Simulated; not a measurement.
# AlN: energies, forces and stress near the listed structure, part 2 of 2

A set of self-consistent runs on AlN under random distortions, further strains and shifts, swapped elements, distortions that keep the symmetry, to map its energy surface near the listed cell.

DFT PBEsol, scalar-relativistic, plane waves, PAW. Earlier steps stand in the parts before.

## 8. Substitution of an element, cell strained: Al → Ga

input.yaml reads:

```yaml
crystal:
  lattice:
    - [0.0, 2.2560611156, 2.2560611156]
    - [2.2560611156, 0.0, 2.2560611156]
    - [2.2560611156, 2.2560611156, 0.0]
  atoms:
    - { symbol: Ga, position: [0.0, 0.0, 0.0] }
    - { symbol: "N", position: [0.75, 0.75, 0.75] }
basis:
  ecutwfc: 420
kpoints:
  mp_grid: { grid: [10, 10, 10] }
hamiltonian:
  xc: pbesol
scf:
  occupations: { method: gaussian, width: 0.02 }
output:
  forces: true
  stress: true
  eigenvalues: true
  populations: true
```

On the command line:

```sh
> dft run input.yaml --threads 1 --pin off --max-ram 1331MiB --backend cpu --events-out ev --progress --plain --runs-dir out
```

Log, shortened:

```text
Warning: RAYON_NUM_THREADS=1 ignored (pool sized by the plan → 1); use --threads N
[...]
Pseudopotentials: kind: paw
Pseudopotential: Ga, paw, valence charge 13, recommended cutoff 420 eV (normal), Ga.paw
Pseudopotential: N, paw, valence charge 5, recommended cutoff 420 eV (normal), N.paw
Functional definition: PBEsol
[...]
Crystal: 2 atoms, lattice volume = 22.966 Å³
Basis set: ecut = 420 eV, 459 PW (Γ), exchange–correlation on 48×48×48 points (8 copies of the dense FFT grid, shifted against one another)
Bands: 13, of which v1, the nominal top of the filled ones, is band 9 counted from 1 (8 counted from 0)
Symmetry: 24 space group operations
Space group: F-43m (ITA 216), of the structure as read, at distance tolerance 2.8e-5 Å
k-points: 47 of 1000 (time reversal used)
[...]
SCF iter   1: F=—  HF=-4122.843647 eV  |F-HF|=—  |Δ(HF+E_count)|=         —  Δρ=1.23e-2  dr2=3.40e-2  ethr=1.77e-3  ⟨swp⟩=5.0  Hψ=3275  notcnv=0
[...]
SCF iter   6: F=-4122.833988 eV  HF=-4122.833988 eV  |F-HF|=5.28e-10  |Δ(HF+E_count)|=   1.75e-8  Δρ=3.67e-6  dr2=1.23e-9  ethr=5.56e-10  ⟨swp⟩=4.1  Hψ=1921  notcnv=0
[...]
SCF converged after 6 iterations
Free energy (F): -4122.833988 eV
[...]
E sigma→0 (E₀):  -4122.833988 eV
Fermi energy:    10.279408 eV
[...]
--- Forces (eV/Å), atoms counted from 1 ---
  atom   1  Ga    -0.00000000     0.00000000     0.00000000
  atom   2  N      0.00000000    -0.00000000    -0.00000000
[...]
--- Stress (GPa, compression-positive) ---
       -1.727859      -0.000000      -0.000000
        0.000000      -1.727859       0.000000
       -0.000000       0.000000      -1.727859
  P = ⅓ Tr σ = -1.7279 GPa (-17.279 kbar)
--- Band table (eV; the first three rows and the last of 47) ---
  k-point 0: bands = ["-6.4383", "-4.0193", "-4.0193", "-4.0193", "-3.7025", "-3.7025", "9.4578", "9.4578", "9.4578", "11.1008", "19.6384", "19.6384", "19.6384"]
[...]
--- Löwdin populations: 2 sites ---
  site symbol       q [e]
     0     Ga     12.2691
     1      N      5.6954
  spilling = 0.001969 (of n_electrons = 18.000000)
```

It took 4.2 s on 1 thread of an x86-64 CPU, shared host; peak memory 0.32 GiB.

Site by site:

```tsv
atom	Löwdin electrons
Ga1	12.27
N2	5.70
```

## 9. A random distortion, cell strained

The change: strain xx, yy, zz, yz, xz, xy = +0.3, -1.5, -0.3, +0.3, -0.3, +0.0 %; atoms moved by 0.15 Å root mean square, at most 0.15 Å.

input.yaml reads:

```yaml
crystal:
  lattice:
    - [-0.0079934164, 2.1582442755, 2.1844740382]
    - [2.1832291619, 0.0063117414, 2.1701688804]
    - [2.1899995419, 2.1507094978, -0.0004586386]
  atoms:
    - { symbol: Al, position: [0.0467881416, 0.0056295954, -0.0025160331] }
    - { symbol: "N", position: [0.7032118584, 0.7443704046, 0.7525160331] }
basis:
  ecutwfc: 420
kpoints:
  mp_grid: { grid: [10, 10, 10] }
hamiltonian:
  xc: pbesol
scf:
  occupations: { method: gaussian, width: 0.02 }
output:
  forces: true
  stress: true
  eigenvalues: true
  write_density: true
  write_potential: true
  elf: true
  volumetric_format: npy
```

On the command line:

```sh
> dft run input.yaml --threads 1 --pin off --max-ram 1331MiB --backend cpu --events-out ev --progress --plain --runs-dir out
```

Log, shortened:

```text
Warning: RAYON_NUM_THREADS=1 ignored (pool sized by the plan → 1); use --threads N
[...]
Pseudopotentials: kind: paw
Pseudopotential: Al, paw, valence charge 3, recommended cutoff 420 eV (normal), Al.paw
Pseudopotential: N, paw, valence charge 5, recommended cutoff 420 eV (normal), N.paw
Functional definition: PBEsol
[...]
Crystal: 2 atoms, lattice volume = 20.524 Å³
Basis set: ecut = 420 eV, 409 PW (Γ), exchange–correlation on 48×48×48 points (8 copies of the dense FFT grid, shifted against one another)
Bands: 8, of which v1, the nominal top of the filled ones, is band 4 counted from 1 (3 counted from 0)
Symmetry: 1 space group operations
Space group: P1 (ITA 1), of the structure as read, at distance tolerance 2.7e-5 Å
k-points: 504 of 1000 (time reversal used)
[...]
SCF iter   1: F=—  HF=-905.260843 eV  |F-HF|=—  |Δ(HF+E_count)|=         —  Δρ=9.77e-3  dr2=2.08e-2  ethr=1.77e-3  ⟨swp⟩=5.3  Hψ=30595  notcnv=0
[...]
SCF iter   6: F=-905.254943 eV  HF=-905.254943 eV  |F-HF|=3.52e-11  |Δ(HF+E_count)|=   1.98e-9  Δρ=1.15e-6  dr2=1.18e-10  ethr=5.22e-11  ⟨swp⟩=4.0  Hψ=17752  notcnv=0
[...]
SCF converged after 6 iterations
Free energy (F): -905.254943 eV
[...]
E sigma→0 (E₀):  -905.254943 eV
Fermi energy:    8.951552 eV
[...]
--- Forces (eV/Å), atoms counted from 1 ---
  atom   1  Al     2.47892735    -3.00480062    -3.56018552
  atom   2  N     -2.47893243     3.00480508     3.56019210
[...]
--- Stress (GPa, compression-positive) ---
       21.720487     -19.819670     -15.513343
      -19.819736      13.805472       8.787644
      -15.513613       8.787753       9.586623
  P = ⅓ Tr σ = 15.0375 GPa (150.375 kbar)
--- Band table (eV; the first three rows and the last of 504) ---
  k-point 0: bands = ["-8.0248", "6.2334", "7.0216", "7.7266", "11.0727", "19.6022", "19.6842", "19.7613"]
[...]
```

It took 21 s on 1 thread of an x86-64 CPU, shared host; peak memory 0.41 GiB.

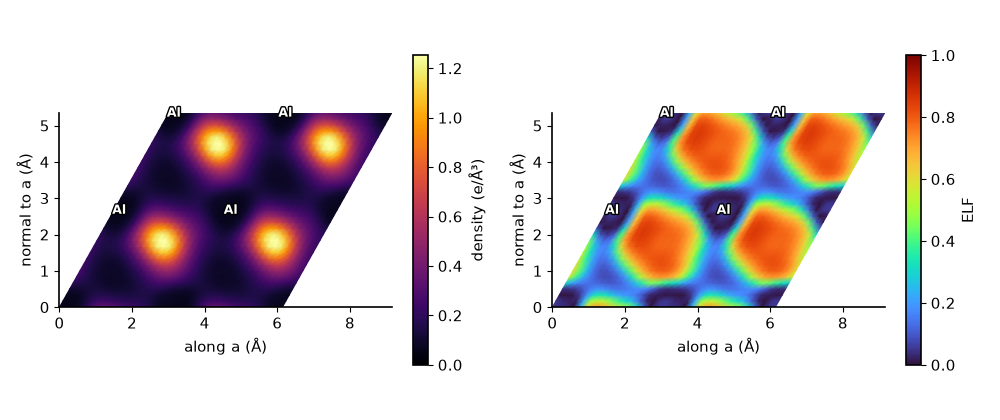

Density (left) and ELF (right) in a lattice plane of the grid's cell (edges 3.07 and 3.07 Å, at 0.006 of the third edge), which holds Al. Only atoms in the plane are labelled. Both are smooth fields of the valence electrons: close to the nuclei they are not physical.

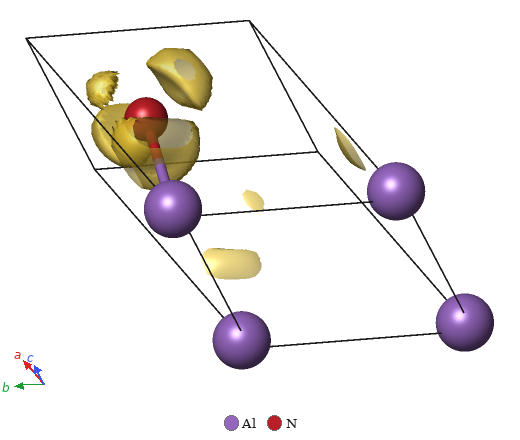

Surface of ELF = 0.83, drawn in one cell.

The highest ELF values outside the cores: 0.89 on the N–Al line, 0.7 Å from N.

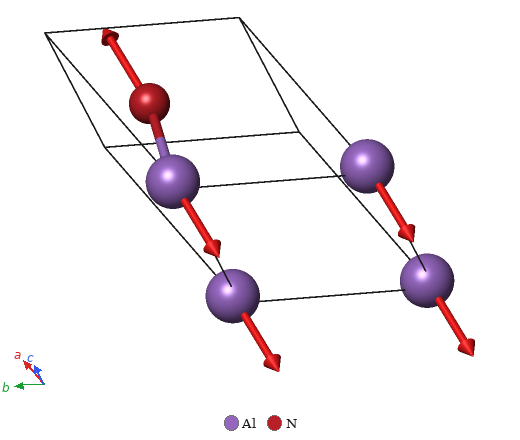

The distorted cell with the forces as red arrows; the longest stands for 5.28 eV/Å.

## 10. Summary of results

This closing draws on all 2 parts.

| step | case | energy (meV/atom) | pressure (GPa) | largest force (eV/Å) | gap on the mesh (eV) |
| --- | --- | --- | --- | --- | --- |
| 2 | a distortion that keeps the symmetry | +0.0 | 9.1 | 0.00 | 3.21 |
| 4 | a distortion that keeps the symmetry | +57.1 | 24.1 | 0.00 | 3.23 |
| 5 | a distortion of lower symmetry | +70.7 | 0.7 | 0.23 | 2.31 |
| 8 | substitution of an element, cell strained: Al → Ga | n/a | -1.7 | 0.00 | 1.64 |
| 9 | a random distortion, cell strained | +317.5 | 15.0 | 5.28 | 2.45 |

Energies are counted from step 2, with the smearing taken to zero. Other atoms or functionals have another zero of energy (n/a). 

Among the distorted cells of the listed formula and level the largest force, 5.28 eV/Å, comes in step 9, shared by 2 atoms. Among the distorted cells of the listed formula and level the gap runs from 2.31 eV to 3.23 eV.

These are semilocal Kohn-Sham gaps, which aren't the measured quantity. Such gaps usually fall short of the measured ones.
